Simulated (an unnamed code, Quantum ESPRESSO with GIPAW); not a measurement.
## Li3PO4 (Lithiophosphate): NMR parameters from first principles

The task is to compute NMR shifts of Li3PO4 (Lithiophosphate) site by site and to simulate its spectra.

What was measured: 31P isotropic shift 10.8 ppm, in “Formation of Geopolymers Using Sodium Silicate Solution and Aluminum Orthophosphate” (2020; PMC7560488), quoting earlier work. Shifts are on the scales named with the reference lines below.

Method: DFT, PBEsol, plane-wave PAW (pslibrary 1.0.0 recipes), scalar-relativistic, GIPAW; a patched development version of the program, in Quantum ESPRESSO with GIPAW 8.0dev (patched build).

Most raw output is cut from this account.

## 1. Set-up

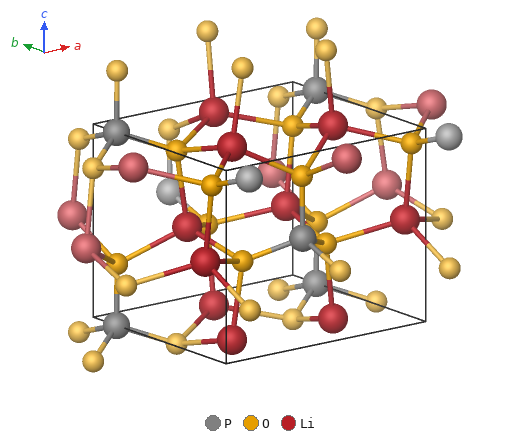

The starting structure, seen from a free direction (phosphorus grey, oxygen orange, lithium red). Some periodic images of atoms are drawn too.

The cell is an entry of the Crystallography Open Database.

This structure had its atoms relaxed beforehand (DFT, PBEsol, plane-wave PAW (pslibrary 1.0.0 recipes), Quantum ESPRESSO with GIPAW), starting from the database entry, since shieldings follow bond lengths closely.

## 2. Ground state

GIPAW is a response on top of the ground state, so the wavefunctions come first. Their errors pass straight into the induced current, hence the tight threshold. No empty states are asked for: the response is solved without them. The mesh has a spacing of 0.44 Å⁻¹ at most. The PAW files were made with ld1.x from the pslibrary 1.0.0 recipes, with GIPAW reconstruction switched on.

The input, scf.in:

```
&control
  calculation = 'scf'
  prefix = 'x'
  outdir = './tmp/'
  pseudo_dir = './'
/
&system
  ibrav = 0
  nat = 16
  ntyp = 3
  ecutwfc = 55
  ecutrho = 330
  nbnd = 38
/
&electrons
  conv_thr = 1.0d-10
  mixing_beta = 0.7
  electron_maxstep = 100
/
ATOMIC_SPECIES
  P 30.974 P.pbesol-n-kjpaw_psl.1.0.0-gipaw.UPF
  O 15.999 O.pbesol-n-kjpaw_psl.1.0.0-gipaw.UPF
  Li 6.940 Li.pbesol-sl-kjpaw_psl.1.0.0-gipaw.UPF
CELL_PARAMETERS angstrom
  6.11500000 0.00000000 0.00000000
  0.00000000 5.23940000 0.00000000
  0.00000000 0.00000000 4.85540000
ATOMIC_POSITIONS crystal
  P 0.50000000 0.17460478 0.49875051
  P 0.00000000 0.82539522 -0.00124949
  O 0.00000000 0.81975894 0.31918065
  O 0.50000000 0.18024106 0.81918065
  O 0.50000000 0.89268420 0.39685928
  O 0.00000000 0.10731580 0.89685928
  O 0.70891283 0.31383847 0.39223458
  O 0.79108717 0.68616153 0.89223458
  O 0.29108717 0.31383847 0.39223458
  O 0.20891283 0.68616153 0.89223458
  Li 0.00000000 0.15678356 0.49015051
  Li 0.50000000 0.84321644 0.99015051
  Li 0.74704066 0.67300209 0.49084495
  Li 0.75295934 0.32699791 0.99084495
  Li 0.25295934 0.67300209 0.49084495
  Li 0.24704066 0.32699791 0.99084495
K_POINTS automatic
  3 3 3 0 0 0
```

Started as:

```sh
$ mpirun -np 4 pw.x -nk 4 -in scf.in > scf.out
```

It converged in 20 cycles to an estimated accuracy of 5e-11 Ry, on 8 irreducible k-points.

## 3. Magnetic response

A uniform field breaks periodicity, so gipaw.x applies it as a wave of small q and takes the limit. It solves for the first-order states, builds the induced current and gets the field at each nucleus by Biot–Savart; the PAW spheres add what the smooth waves miss near the nuclei. pawproj makes the reconstruction use the PAW data sets' own projectors.

The input, nmr.in:

```
&inputgipaw
  job = 'nmr'
  prefix = 'x'
  tmp_dir = './tmp/'
  restart_mode = 'from_scratch'
  verbosity = 'low'
  q_gipaw = 0.01
  spline_ps = .true.
  conv_threshold = 1.0d-11
  use_nmr_macroscopic_shape = .false.
  pawproj(1) = .true.
  pawproj(2) = .true.
  pawproj(3) = .true.
/
```

Started as:

```sh
$ mpirun -np 4 gipaw.x -in nmr.in > nmr.out
```

The f-sum rule is met to 0.0063 of 67.2 (0.009 %). Converged shieldings require that this miss be small, but a small miss does not prove them.

From the symmetric part of each tensor, with principal values σ11 ≤ σ22 ≤ σ33: σ_iso is their mean, the span is σ33 − σ11 and the skew 3(σ_iso − σ22)/span. (gipaw.x prints an anisotropy in another convention.)

```
 site  atom no.  atoms in cell  σ_iso (ppm)  span (ppm)   skew
    P         1              2        257.1         2.8  -0.32
 O(1)         3              2        156.9        78.3   0.99
 O(2)         5              2        155.7        70.6   0.87
 O(3)         7              4        153.1        78.8   0.96
Li(1)        11              2        80.16        4.67  -0.14
Li(2)        13              4        79.72        2.82   0.57
```

The macroscopic shape term is switched off. For a spherical sample the valence susceptibility of this run would add about 8 ppm to every site, a rough estimate, since the susceptibility converges slowly and lacks part of the PAW terms. Differences within the crystal don't depend on it, but shieldings of different compounds can't be compared to better than a few ppm without it.

In this run the largest span is that of O(3) (site symmetry 1), with principal values 126.4, 127.8 and 205.2 ppm. On O(2) the most shielded direction lies along its short bond to P: a field along the bond can't mix the bonding orbital with those across it, so the paramagnetic term is smallest there. On O(3) the most shielded direction lies along its short bond to P: a field along the bond can't mix the bonding orbital with those across it, so the paramagnetic term is smallest there.

## 4. Field gradients

7Li and 17O have a quadrupole moment, which couples to the field gradient and broadens the lines. The gradient is a property of the ground-state density and needs no response; it is taken from a second code that counts the whole PAW charge. C_Q = eQV_zz/h, with Q = -0.0401 barn for 7Li, -0.02558 barn for 17O.

This step: DFT, PBEsol, plane-wave PAW, default files (PAW set soft_2), scalar-relativistic, field gradients (unnamed code), on the same atoms.

The input, input.yaml:

```yaml
crystal:
  lattice:
    - [6.115, 0.0, 0.0]
    - [0.0, 5.2394, 0.0]
    - [0.0, 0.0, 4.8554]
  atoms:
    - { symbol: P, position: [0.5, 0.1746047843, 0.4987505092] }
    - { symbol: P, position: [0.0, 0.8253952157, -0.0012494908] }
    - { symbol: O, position: [0.0, 0.8197589362, 0.3191806524] }
    - { symbol: O, position: [0.5, 0.1802410638, 0.8191806524] }
    - { symbol: O, position: [0.5, 0.8926841954, 0.3968592763] }
    - { symbol: O, position: [0.0, 0.1073158046, 0.8968592763] }
    - { symbol: O, position: [0.708912827, 0.3138384719, 0.3922345823] }
    - { symbol: O, position: [0.791087173, 0.6861615281, 0.8922345823] }
    - { symbol: O, position: [0.291087173, 0.3138384719, 0.3922345823] }
    - { symbol: O, position: [0.208912827, 0.6861615281, 0.8922345823] }
    - { symbol: Li, position: [0.0, 0.156783557, 0.4901505069] }
    - { symbol: Li, position: [0.5, 0.843216443, 0.9901505069] }
    - { symbol: Li, position: [0.7470406638, 0.6730020862, 0.4908449453] }
    - { symbol: Li, position: [0.7529593362, 0.3269979138, 0.9908449453] }
    - { symbol: Li, position: [0.2529593362, 0.6730020862, 0.4908449453] }
    - { symbol: Li, position: [0.2470406638, 0.3269979138, 0.9908449453] }
kpoints:
  mp_grid: { grid: [3, 3, 4] }
scf:
  occupations: { method: fixed }
hamiltonian:
  xc: pbesol
  pseudopotentials: { kind: paw, frozen_core: stored }
output:
  forces: false
  stress: false
  efg: { quadrupole_moments_barn: { O: -0.02558, Li: -0.0401 } }
```

Started as:

```sh
$ dft run input.yaml --threads 4 --pin off --max-ram 16384MiB --backend cpu --events-out ev --progress --plain --runs-dir out
```

Elapsed: 4 s, on 4 threads; peak memory 0.45 GiB; 15 s of CPU time.

Among nuclei of half-integer spin the second-order effect is largest for 17O on O(2) (spin 5/2, C_Q -5.50 MHz): at 9.4 T it moves the centre of gravity of the MAS line by -62 ppm from δ_iso, and by a quarter of that at twice the field, by δ_Q = −(3/40)(C_Q/ν0)²(1 + η²/3)[I(I+1) − 3/4]/[I²(2I−1)²] × 10⁶ ppm with ν0 = 54.3 MHz.

## 5. Sites, surroundings and shifts

Spectra are read against a reference compound, and shifts rise as shieldings fall. A slope other than one corrects for the functional's tendency to overstate or understate differences of shielding. For ¹H and ⁷Li, with little paramagnetic shielding, slope and scatter come mostly from geometry, vibration and the shape term.

Shifts follow from reference lines fitted to measured solids with this functional and these files. 31P: δ = (270.7 − σ) / 1.137, zero at H3PO4 85%, fitted to 8 measured values, from AlPO4, BPO4, CaP2H6O9, CsH2PO4, GaPO4, Na2PHO4 and NH4H2PO4, with a scatter of 1.1 ppm r.m.s. (this compound left out), on σ without the shape term; 7Li: δ = (87.45 − σ), zero at aqueous Li+, fitted to 8 measured values, from Li2CO3, Li2O, Li2S, Li2Si2O5, LiBr, LiCl, LiF and LiPF6, with a scatter of 0.96 ppm r.m.s., with σ taken with the shape term of a sphere (7.8 ppm here). Kinds of site that fitted badly were split off after the misses were seen, so the scatter is that of the points kept.

Covalently bonded atoms count as neighbours within 1.18 times the sum of their radii. Otherwise a cation's neighbours lie within 1.2 times its shortest bond (1.3 for large cations, each anion's radius taken off where they differ), and an anion's are the cations that count it.

```
 site  atom no.  atoms in cell                     surroundings     bonds (Å)  δ_iso (ppm)  C_Q (MHz)   η_Q
    P         1              2                          PO4, Q0         1.558         12.0          -     -
 O(1)         3              2  non-bridging on P; 4 neighbours  1.56 to 1.95            -      -5.48  0.09
 O(2)         5              2  non-bridging on P; 4 neighbours  1.56 to 1.99            -      -5.50  0.12
 O(3)         7              4  non-bridging on P; 4 neighbours  1.56 to 2.02            -      -5.45  0.02
Li(1)        11              2                             LiO4  1.95 to 2.02        -0.49     -0.087  0.67
Li(2)        13              4                             LiO4  1.92 to 1.97        -0.05      0.049  0.29
```

The 3 O sites spread over 3.7 ppm in shielding, from O(3) (least shielded) to O(1). The 2 Li sites spread over 0.44 ppm in shielding, from Li(2) (least shielded) to Li(1).

Simulated spectrum, 31P MAS at 8 kHz, 7.05 T (121.6 MHz), lines broadened by 1.2 ppm; rigid lattice, with dipolar and J couplings left out: a single narrow line at 12.0 ppm.

Simulated spectrum, 7Li fast MAS, 11.7 T (193.6 MHz), central transition to second order, lines broadened by 0.5 ppm; rigid lattice, with dipolar and J couplings and satellite transitions left out: a single narrow line at -0.07 ppm.

## 6. Against experiment

```
                 quantity  site  measured  calculated  difference
31P isotropic shift (ppm)     P      10.8        12.0        +1.2
```

## 7. What came out

- 31P shift: 12.0 ppm
- 7Li shift: -0.05, -0.49 ppm
- 7Li size of C_Q: 0.049, 0.087 MHz
- 17O shielding without shape term: 153.1, 155.7, 156.9 ppm
- 17O size of C_Q: 5.45, 5.50, 5.48 MHz

In words: 31P has one site (PO4, Q0), with isotropic shift 12.0 ppm. 7Li has 2 sites, in the ratio 2:1: Li(2) (LiO4) at a shift of -0.05 and Li(1) (LiO4) at a shift of -0.49 ppm. The closest two lie 0.44 ppm apart, less than the scatter of the reference line; errors within one crystal cancel in part, but their order is not certain. Verdict on the shifts: 31P good, missed by 1.2 ppm at most, 1.1 times the scatter of its line. No sound run at another cutoff or mesh is at hand, so convergence rests on the f-sum rule and on experience with these files. In PBE checks against another PAW code, field gradients made this way came out (cores as stored) 4 to 9 % larger on O (three silicas and corundum) and 6 % smaller on Al (corundum alone). This build of gipaw.x prints that it is not audited and that its numbers are no references by themselves. It also reports spline_ps as false although the input sets it; why was not traced. The field gradients use PAW files made for PBE.

[Logs are printed without paths, hosts, clocks, repeated set-up lines and the standing remarks that a program may print on its own settings, such as how far it seeks lower states.]

[Hosts, paths, dates, database ids (printed as entryN), source tags and the programs' standing remarks are cut or masked in the printed files.]

[Where no reference line passes its bar on scatter, no shift is given, so a measured shift of this compound may stand uncompared.]
